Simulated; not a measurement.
MoS2ClF: molecular dynamics (part 1 of 2)

The run: molecular dynamics of MoS2ClF, SMILES [F][Mo](=[S])(=[S])[Cl]. Method and program: RKS PBE-d3bj/def2-SVP.

The geometry comes from this level: PBE0-D4/def2-TZVP. Figures and captions count atoms from 1; the log counts them from 0 in places.

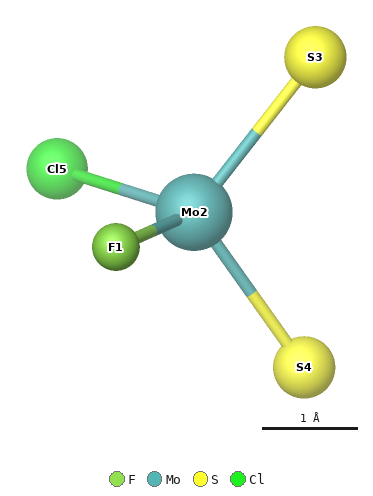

Figure 1. The input geometry (ball-and-stick view, seen at a tilt; atoms are numbered from 1 in the order of the input). Sticks mark near contacts. Bond lengths as drawn: Cl–Mo 2.23 Å, F–Mo 1.83 Å and Mo–S 2.09 Å.

### Input file
```yaml
crystal:
  periodic: [false, false, false]
  atoms:
    - {symbol: F, position_ang: [-0.676692, -0.263464, 1.767162]}
    - {symbol: Mo, position_ang: [-0.021519, -0.031343, 0.073027]}
    - {symbol: S, position_ang: [1.836672, -0.962605, -0.093851]}
    - {symbol: S, position_ang: [-1.303425, -0.930727, -1.303853]}
    - {symbol: Cl, position_ang: [0.214865, 2.114440, -0.483885]}
basis:
  gaussian: {orbitals: def2-SVP}
hamiltonian: {xc: {name: PBE}, dispersion: d3bj}
md: {timestep: 1 fs, n_steps: 30, ensemble: nvt_langevin, temperature: 500, initial_velocities: maxwell_boltzmann, friction: 0.01, seed: 401}
```

Hardware: 4 threads of Arm Neoverse V2, 23 GiB of memory available, shared host.

Launched with:
```bash
dft run in.yaml --threads 4 --pin off --events-out ev --progress --plain --max-ram 10444MiB
```

### What the program printed
```
Functional definition: PBE
  name "PBE"
  cite "Perdew, Burke & Ernzerhof, Phys. Rev. Lett. 77, 3865 (1996) doi:10.1103/PhysRevLett.77.3865"
  parent pbe
  parameter kappa = 0.804
  parameter beta = 0.06672455060314922
  exchange = pbe_x(kappa = kappa, mu = beta*pi^2/3)
  correlation = pbe_c(beta = beta)
1056 factors; their error is unknown
mean field evaluation 1: about -38740.7083 eV, gradient 3.4e1 eV
mean field evaluation 2: about -38717.5152 eV, gradient 1.2e2 eV
mean field evaluation 4: about -38741.7202 eV, gradient 2.2e1 eV
mean field evaluation 8: about -38742.9868 eV, gradient 3.1e-1 eV
mean field evaluation 16: about -38742.9212 eV, gradient 1.1e-3 eV
mean field -38742.92123797 eV, -1423.7760946003 hartree, gradient 6.0e-5 eV, S^2 0.000000; 0 other end points of the search recorded, 0 dependent functions left out
the calculation of the forces begins
reference -38742.92130360 eV, -1423.7760970119 hartree; 36, 36 occupied and 63, 63 virtual orbitals, 1056 factors
md step     0: t =     0.00 fs  T =   400.0 K  F+E_penalty+E_count = -38743.15180252 eV  E_kin = 0.258520 eV  (32 SCF iters)
these checks for a lower state are left out or cut short: starts, cluster_reference, orbital_swaps, neighbouring_geometries, increment
1056 factors; their error is unknown
mean field -38742.91358344 eV, -1423.7758133016 hartree, gradient 1.8e-5 eV, S^2 0.000000; 0 other end points of the search recorded, 0 dependent functions left out
the calculation of the forces begins
reference -38742.91364905 eV, -1423.7758157125 hartree; 36, 36 occupied and 63, 63 virtual orbitals, 1056 factors
md step     1: t =     1.00 fs  T =   384.2 K  F+E_penalty+E_count = -38743.14433554 eV  E_kin = 0.248285 eV  (34 SCF iters, 3 dispersion substeps)
[... from here on the SCF iterations and repeated set-up lines of each step are left out, up to the last step ...]
md step     2: t =     2.00 fs  T =   392.8 K  F+E_penalty+E_count = -38743.13644330 eV  E_kin = 0.253897 eV  (34 SCF iters, 3 dispersion substeps)
md step     3: t =     3.00 fs  T =   396.8 K  F+E_penalty+E_count = -38743.12916862 eV  E_kin = 0.256451 eV  (34 SCF iters, 3 dispersion substeps)
md step     4: t =     4.00 fs  T =   372.2 K  F+E_penalty+E_count = -38743.12228427 eV  E_kin = 0.240543 eV  (34 SCF iters, 3 dispersion substeps)
md step     5: t =     5.00 fs  T =   355.4 K  F+E_penalty+E_count = -38743.11597893 eV  E_kin = 0.229698 eV  (34 SCF iters, 3 dispersion substeps)
md step     6: t =     6.00 fs  T =   342.9 K  F+E_penalty+E_count = -38743.11072485 eV  E_kin = 0.221644 eV  (35 SCF iters, 3 dispersion substeps)
md step     7: t =     7.00 fs  T =   342.5 K  F+E_penalty+E_count = -38743.10667246 eV  E_kin = 0.221349 eV  (34 SCF iters, 3 dispersion substeps)
md step     8: t =     8.00 fs  T =   296.5 K  F+E_penalty+E_count = -38743.10403797 eV  E_kin = 0.191605 eV  (34 SCF iters, 3 dispersion substeps)
md step     9: t =     9.00 fs  T =   297.0 K  F+E_penalty+E_count = -38743.10312998 eV  E_kin = 0.191943 eV  (34 SCF iters, 3 dispersion substeps)
md step    10: t =    10.00 fs  T =   310.0 K  F+E_penalty+E_count = -38743.10409880 eV  E_kin = 0.200328 eV  (34 SCF iters, 3 dispersion substeps)
md step    11: t =    11.00 fs  T =   362.6 K  F+E_penalty+E_count = -38743.10746214 eV  E_kin = 0.234372 eV  (34 SCF iters, 3 dispersion substeps)
md step    12: t =    12.00 fs  T =   364.6 K  F+E_penalty+E_count = -38743.11256247 eV  E_kin = 0.235621 eV  (34 SCF iters, 3 dispersion substeps)
md step    13: t =    13.00 fs  T =   332.6 K  F+E_penalty+E_count = -38743.11732687 eV  E_kin = 0.214973 eV  (34 SCF iters, 3 dispersion substeps)
md step    14: t =    14.00 fs  T =   342.0 K  F+E_penalty+E_count = -38743.12044072 eV  E_kin = 0.221026 eV  (34 SCF iters, 3 dispersion substeps)
md step    15: t =    15.00 fs  T =   355.2 K  F+E_penalty+E_count = -38743.12378585 eV  E_kin = 0.229596 eV  (34 SCF iters, 3 dispersion substeps)
md step    16: t =    16.00 fs  T =   393.7 K  F+E_penalty+E_count = -38743.12884296 eV  E_kin = 0.254454 eV  (34 SCF iters, 3 dispersion substeps)
md step    17: t =    17.00 fs  T =   466.5 K  F+E_penalty+E_count = -38743.13310370 eV  E_kin = 0.301525 eV  (34 SCF iters, 3 dispersion substeps)
md step    18: t =    18.00 fs  T =   419.6 K  F+E_penalty+E_count = -38743.13564450 eV  E_kin = 0.271175 eV  (31 SCF iters, 3 dispersion substeps)
md step    19: t =    19.00 fs  T =   373.3 K  F+E_penalty+E_count = -38743.13748346 eV  E_kin = 0.241272 eV  (34 SCF iters, 3 dispersion substeps)
md step    20: t =    20.00 fs  T =   363.5 K  F+E_penalty+E_count = -38743.13823965 eV  E_kin = 0.234954 eV  (35 SCF iters, 3 dispersion substeps)
md step    21: t =    21.00 fs  T =   332.6 K  F+E_penalty+E_count = -38743.13751344 eV  E_kin = 0.214969 eV  (35 SCF iters, 3 dispersion substeps)
md step    22: t =    22.00 fs  T =   347.7 K  F+E_penalty+E_count = -38743.13549536 eV  E_kin = 0.224709 eV  (35 SCF iters, 3 dispersion substeps)
md step    23: t =    23.00 fs  T =   290.1 K  F+E_penalty+E_count = -38743.13154726 eV  E_kin = 0.187467 eV  (35 SCF iters, 3 dispersion substeps)
md step    24: t =    24.00 fs  T =   259.0 K  F+E_penalty+E_count = -38743.12626681 eV  E_kin = 0.167384 eV  (35 SCF iters, 3 dispersion substeps)
md step    25: t =    25.00 fs  T =   243.5 K  F+E_penalty+E_count = -38743.12070134 eV  E_kin = 0.157372 eV  (35 SCF iters, 3 dispersion substeps)
md step    26: t =    26.00 fs  T =   220.2 K  F+E_penalty+E_count = -38743.11479175 eV  E_kin = 0.142291 eV  (35 SCF iters, 3 dispersion substeps)
md step    27: t =    27.00 fs  T =   215.8 K  F+E_penalty+E_count = -38743.10843917 eV  E_kin = 0.139470 eV  (35 SCF iters, 3 dispersion substeps)
md step    28: t =    28.00 fs  T =   162.7 K  F+E_penalty+E_count = -38743.10218286 eV  E_kin = 0.105129 eV  (34 SCF iters, 3 dispersion substeps)
md step    29: t =    29.00 fs  T =   141.0 K  F+E_penalty+E_count = -38743.09663973 eV  E_kin = 0.091158 eV  (35 SCF iters, 3 dispersion substeps)
these checks for a lower state are left out or cut short: starts, cluster_reference, orbital_swaps, neighbouring_geometries, increment
1056 factors; their error is unknown
mean field -38742.86505953 eV, -1423.7740300805 hartree, gradient 2.1e-5 eV, S^2 0.000000; 0 other end points of the search recorded, 0 dependent functions left out
the calculation of the forces begins
reference -38742.86512476 eV, -1423.7740324776 hartree; 36, 36 occupied and 63, 63 virtual orbitals, 1056 factors
1056 factors; their error is unknown
mean field evaluation 256: about -38742.0763 eV, gradient 1.8e1 eV
mean field -38742.86505953 eV, -1423.7740300805 hartree, gradient 2.1e-5 eV, S^2 0.000000; 1 other end points of the search recorded, 0 dependent functions left out
the calculation of the forces begins
reference -38742.86512476 eV, -1423.7740324776 hartree; 36, 36 occupied and 63, 63 virtual orbitals, 1056 factors
md step    30: t =    30.00 fs  T =   117.2 K  F+E_penalty+E_count = -38743.09210300 eV  E_kin = 0.075773 eV  (31 SCF iters, 3 dispersion substeps)
```

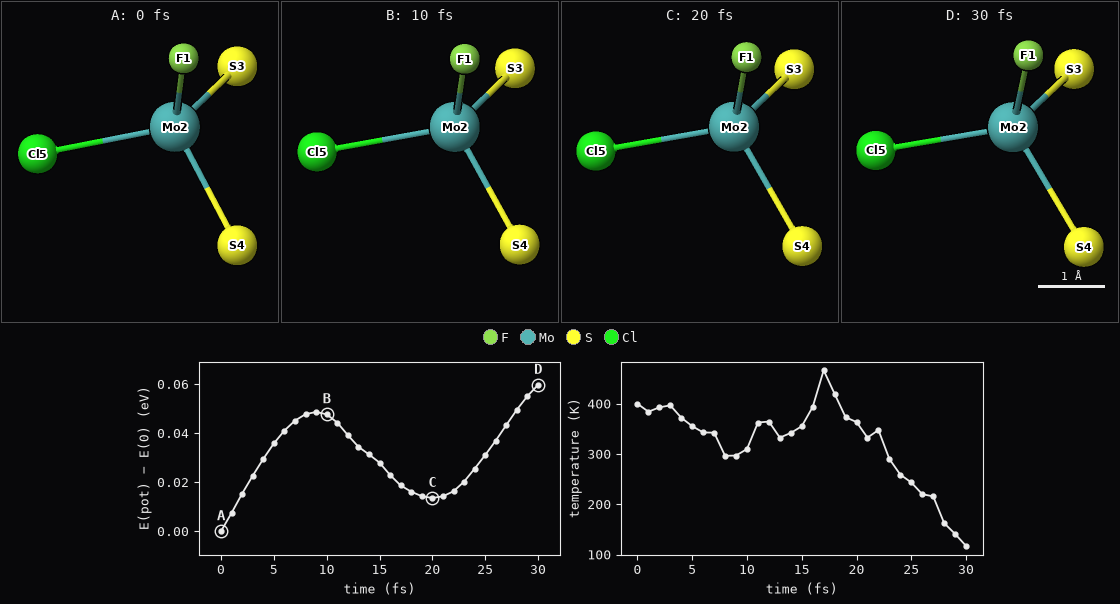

Figure 2. Frames of the molecular dynamics (ball-and-stick, seen at a tilt) above the curves, on which the letters mark them. The trajectory kept here has 31 frames over 30 fs. The temperature starts at 400 K, ranges from 117 to 467 K and averages 294 K over the second half. The potential energy ends 0.060 eV above its first value. After an unweighted best fit of the last frame on the first, the root-mean-square displacement is 0.10 Å.

```
Total energy: -38743.09216823 eV, -1423.7823761713 hartree
Atom 0 at    -0.724996    -0.254447     1.824993 Å, force     0.100761     0.141822    -0.430745 eV/Å
Atom 1 at    -0.083674     0.000297     0.093141 Å, force     0.689115    -1.004238    -0.611225 eV/Å
Atom 2 at     1.832157    -0.945233    -0.101886 Å, force    -0.704906     0.287455     0.328786 eV/Å
Atom 3 at    -1.308206    -1.065051    -1.322799 Å, force     0.291541     0.706320     0.637155 eV/Å
Atom 4 at     0.379817     2.115195    -0.602707 Å, force    -0.376511    -0.131359     0.076029 eV/Å
Dipole moment:     0.003708     0.093689    -0.017231 e Å
```

### Trajectory as extended XYZ (Å, eV, eV/Å), 31 frames, from step=0 to step=30
```
5
Properties=species:S:1:pos:R:3:forces:R:3 step=0 time_fs=0.0 energy=-38743.15180 temperature=400.0
F    -0.6767   -0.2635    1.7672   -0.2025  -0.1023   0.5228
Mo   -0.0215   -0.0313    0.0730   -0.1456   0.5214   0.3916
S     1.8367   -0.9626   -0.0939    0.9430  -0.4839  -0.0753
S    -1.3034   -0.9307   -1.3039   -0.6571  -0.4677  -0.6919
Cl    0.2149    2.1144   -0.4839    0.0622   0.5324  -0.1473
5
Properties=species:S:1:pos:R:3:forces:R:3 step=1 time_fs=1.0 energy=-38743.14434 temperature=384.2
F    -0.6765   -0.2619    1.7645   -0.2487  -0.1182   0.6454
Mo   -0.0236   -0.0312    0.0737   -0.1005   0.6229   0.3206
S     1.8338   -0.9580   -0.0946    1.0207  -0.5276  -0.0708
S    -1.3006   -0.9367   -1.3001   -0.7163  -0.4952  -0.7483
Cl    0.2206    2.1143   -0.4863    0.0448   0.5181  -0.1469
5
Properties=species:S:1:pos:R:3:forces:R:3 step=2 time_fs=2.0 energy=-38743.13644 temperature=392.8
F    -0.6757   -0.2606    1.7625   -0.2974  -0.1343   0.7691
Mo   -0.0257   -0.0313    0.0747   -0.0602   0.7186   0.2348
S     1.8312   -0.9533   -0.0945    1.0956  -0.5695  -0.0667
S    -1.2976   -0.9429   -1.2970   -0.7652  -0.5170  -0.7920
Cl    0.2263    2.1139   -0.4890    0.0272   0.5022  -0.1452
5
Properties=species:S:1:pos:R:3:forces:R:3 step=3 time_fs=3.0 energy=-38743.12917 temperature=396.8
F    -0.6748   -0.2599    1.7610   -0.3462  -0.1494   0.8914
Mo   -0.0277   -0.0314    0.0761   -0.0194   0.7949   0.1278
S     1.8289   -0.9491   -0.0942    1.1553  -0.6025  -0.0603
S    -1.2943   -0.9493   -1.2947   -0.7991  -0.5277  -0.8174
Cl    0.2324    2.1132   -0.4923    0.0094   0.4848  -0.1414
5
Properties=species:S:1:pos:R:3:forces:R:3 step=4 time_fs=4.0 energy=-38743.12228 temperature=372.2
F    -0.6746   -0.2595    1.7598   -0.3854  -0.1610   0.9910
Mo   -0.0298   -0.0316    0.0774    0.0046   0.8600   0.0356
S     1.8267   -0.9451   -0.0939    1.2127  -0.6348  -0.0539
S    -1.2916   -0.9557   -1.2927   -0.8237  -0.5329  -0.8348
Cl    0.2386    2.1123   -0.4957   -0.0082   0.4687  -0.1379
5
Properties=species:S:1:pos:R:3:forces:R:3 step=5 time_fs=5.0 energy=-38743.11598 temperature=355.4
F    -0.6750   -0.2592    1.7585   -0.4209  -0.1713   1.0824
Mo   -0.0319   -0.0317    0.0784    0.0407   0.9170  -0.0520
S     1.8249   -0.9414   -0.0936    1.2523  -0.6586  -0.0462
S    -1.2890   -0.9620   -1.2908   -0.8454  -0.5363  -0.8505
Cl    0.2450    2.1117   -0.4988   -0.0267   0.4492  -0.1337
5
Properties=species:S:1:pos:R:3:forces:R:3 step=6 time_fs=6.0 energy=-38743.11072 temperature=342.9
F    -0.6756   -0.2588    1.7575   -0.4538  -0.1810   1.1677
Mo   -0.0336   -0.0319    0.0798    0.0831   0.9705  -0.1477
S     1.8238   -0.9380   -0.0930    1.2757  -0.6744  -0.0364
S    -1.2863   -0.9679   -1.2893   -0.8593  -0.5348  -0.8577
Cl    0.2517    2.1116   -0.5021   -0.0458   0.4196  -0.1259
5
Properties=species:S:1:pos:R:3:forces:R:3 step=7 time_fs=7.0 energy=-38743.10667 temperature=342.5
F    -0.6761   -0.2583    1.7567   -0.4899  -0.1925   1.2624
Mo   -0.0351   -0.0319    0.0818    0.1332   1.0069  -0.2796
S     1.8234   -0.9352   -0.0927    1.2783  -0.6792  -0.0230
S    -1.2835   -0.9736   -1.2883   -0.8566  -0.5202  -0.8444
Cl    0.2586    2.1116   -0.5053   -0.0650   0.3851  -0.1155
```
